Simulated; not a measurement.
# Al2O3 (R-3c):H_O, thermodynamic levels from a 80-atom cell, part 2 of 2

Wanted: the transition levels of a hydrogen on a lattice site in Al2O3 (R-3c), from a cell of 80 host atoms with 1 O taken out and 1 H put in.

Place-levels on PBEsol runs: charge-transition levels and formation energies with image-charge correction and potential alignment at the atomic sites.

So far. Step 3 (Placing the levels, PBEsol): The host's formation energy from the elements is -3.094 eV per atom; it sets how far the chemical potentials can move.

## 3. Placing the levels, PBEsol (continued)

Limit set by the element alone; other compounds of these elements are not counted. Chemical potentials from the elements' reference states: O 0.00 eV, Al -7.73 eV, H 0.00 eV. Formation energy by charge state (O-rich; gap 6.03 eV):

```tsv
charge	at valence top (eV)	at conduction bottom (eV)	correction included (eV)
+2	2.42	14.48	-0.07
+1	2.42	8.45	0.12
0	8.18	8.18	0.00
−1	14.12	8.09	0.32
```

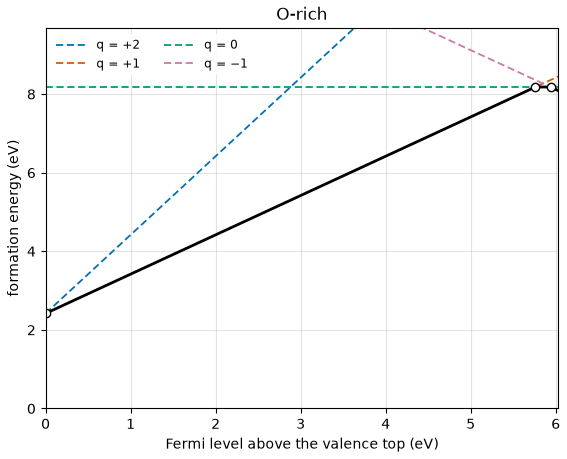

Formation energy against Fermi level; the thick line follows the lowest charge state and circles mark the transition levels.

## 4. The same at the relaxations' own k-points

The relaxations' own energies give the levels at their sampling, for comparison.

Contents of levels.relax_mesh.yaml:

```yaml
host:
  run: host.relax.run
states: [qm1.relax.run, q0_M1.relax.run, qp1.relax.run, qp2_M1.relax.run]
chemical_potentials:
  O:
    energy: -558.282649
    dataset: "<sha256 of the dataset>"
  H:
    energy: -15.609288
    dataset: "<sha256 of the dataset>"
```

On the command line:

```sh
dft place-levels levels.relax_mesh.yaml -- --threads 8 --pin off --max-ram 22609MiB
```

The program printed:

```text
[...]
(+1/0) 5.752 eV above the valence edge, 0.276 eV under the conduction edge
(0/-1) 5.884 eV above the valence edge, 0.144 eV under the conduction edge
formation energy of charge +2: +2.359 eV with the Fermi level at the valence edge
formation energy of charge +1: +2.359 eV with the Fermi level at the valence edge
formation energy of charge 0: +8.111 eV with the Fermi level at the valence edge
formation energy of charge -1: +13.995 eV with the Fermi level at the valence edge
  edges by pbesol, gap 6.028 eV; the host is sampled to repeats of 9.55 Å
[... the lines on each state left out ...]
```

Wall time 0.12 s (8 threads of Arm Neoverse V2, shared host).

Levels between neighbouring charges, in eV above the valence top:

```tsv
	gap (eV)	(+2/+1)	(+1/0)	(0/−1)
one point at (¼, ¼, ¼)	6.03	0.00	5.75	5.88
a 2×2×2 shifted mesh	6.03	0.00	5.76	5.94
```

Going from one point at (¼, ¼, ¼) to a 2×2×2 shifted mesh moves the levels that carry no band-filling term by up to 0.05 eV and formation energies against the elements by up to 0.12 eV; band-filling terms, which differ between samplings, are in these energies.

## 5. A changed set-up

The levels are placed again with one choice changed, to see how much they rest on it.

levels.try0.yaml is levels.point.yaml with these lines changed:

```diff
-epsilon: [3.3, 3.3, 3.26]
-static_epsilon: [9.72, 9.72, 11.81]
+epsilon: 1.0001
+static_epsilon: 1.0001
```

On the command line:

```sh
dft place-levels levels.try0.yaml -- --threads 8 --pin off --max-ram 22609MiB
```

The program printed:

```text
[...]
(+1/0) 4.341 eV above the valence edge, 1.688 eV under the conduction edge
(0/-1) 6.511 eV above the valence edge (+7.362 eV without the band-filling correction), in the conduction band
formation energy of charge +2: +3.838 eV with the Fermi level at the valence edge
formation energy of charge +1: +3.838 eV with the Fermi level at the valence edge
formation energy of charge 0: +8.179 eV with the Fermi level at the valence edge
formation energy of charge -1: +14.690 eV with the Fermi level at the valence edge
vertical -1 to 0: no energy, since no alignment is typed
vertical +1 to 0: no energy, since no alignment is typed
vertical +2 to 0: no energy, since no alignment is typed
  edges by pbesol, gap 6.030 eV; the host is sampled to repeats of 19.10 Å
[... the lines on each state left out ...]
```

Elapsed: 0.42 s, on 8 threads of Arm Neoverse V2, shared host.

The change: no screening of the image charge.

Levels in eV above the valence top; the changed ones are not the defect's:

```tsv
	gap (eV)	(+2/+1)	(+1/0)	(0/−1)
changed	6.03	0.00	4.34	6.51
as set up	6.03	0.00	5.76	5.94
```

The largest shift is 1.42 eV, band-filling terms included.

## 6. What came out

| Quantity | Value |
| --- | --- |
| gap of the host | 6.03 eV (PBEsol) |
| level (plus 2/plus 1) | 0.00 eV above the valence top (-0.51 eV above the valence top without the band-filling term) |
| level (plus 1/0) | 5.76 eV above the valence top |
| level (0/minus 1) | 5.94 eV above the valence top |
| lowest of the charges placed, just above the valence top (0.02 eV) | +1 |
| lowest of the charges placed, just below the conduction bottom (0.02 eV) | −1 |
| lowest formation energy at mid-gap of the charges run, Al-rich | 0.28 eV |
| lowest formation energy at mid-gap of the charges run, O-rich | 5.43 eV |

**Reading.** Of the charges placed (−1, 0, +1 and +2), the lowest changes at 5.76 eV (+1/0) and 5.94 eV (0/−1) above the valence top, in a gap of 6.03 eV. (0/−1) lies nearer to a band edge than the share of the finite-size correction in it (0.32 eV), and that correction holds for a localised charge alone. (0/−1) lies 0.09 eV from a band edge, less than the doubt on such levels. Charges below −1 were not placed, so these runs say nothing of levels that involve them. States placed: +2 at 1 μB; +1 at 0 μB; 0 at 1 μB; −1 at 0 μB. Other spin states or structures, where not listed, weren't placed. The program finds carriers beyond a band edge of the host and adds a band-filling term at charge +2 (-0.51 eV); steps to such a charge show no bound level, and a defect level inside a band would be read the same way. H is taken at its element; compounds, which aren't counted here, bound the chemical potentials and would shift these formation energies. Going from one point at (¼, ¼, ¼) to a 2×2×2 shifted mesh moves the levels that carry no band-filling term by up to 0.05 eV and formation energies against the elements by up to 0.12 eV; band-filling terms, which differ between samplings, are in these energies. Keep in mind: PBEsol makes the gap too small and tends to spread out bound carriers; where a gas molecule sets a chemical potential or the host's formation energy, its binding is uncorrected; force components of up to 0.13 eV/Å remain in a run at the final settings.

Calculation against experiment:

| quantity | measured | PBEsol |
| --- | --- | --- |
| band gap (least gap of the host; the measured gap is an optical one, which needn't be the least gap) (eV) | 8.7 | 6.03 (-2.67 eV) |

Measured values from pmc:5906618 (2018).

**Verdict.** The band gap is off by -2.67 eV: a clear miss. Local and semilocal functionals usually give gaps below the measured ones. An optical gap can lie under the band gap by the exciton's binding. Zero-point and thermal motion shift the measured gap.

[Logs are printed without paths, hosts, clocks, repeated set-up lines and the standing remarks that a program may print on its own settings, such as how far it seeks lower states.]

[Hosts, paths, dates, database ids (printed as entryN), source tags and the programs' standing remarks are cut or masked in the printed files.]

[Where a table of states has a column of steps, it counts the stored structures, which are thinned; the runs took as many ionic steps or more.]

[A defect's name tells the site on which it was built; relaxed atoms can leave that site.]

[For some hosts the program warned that the k-mesh of the response run may be too coarse for force constants and the static dielectric constant; such warnings are not shown here.]
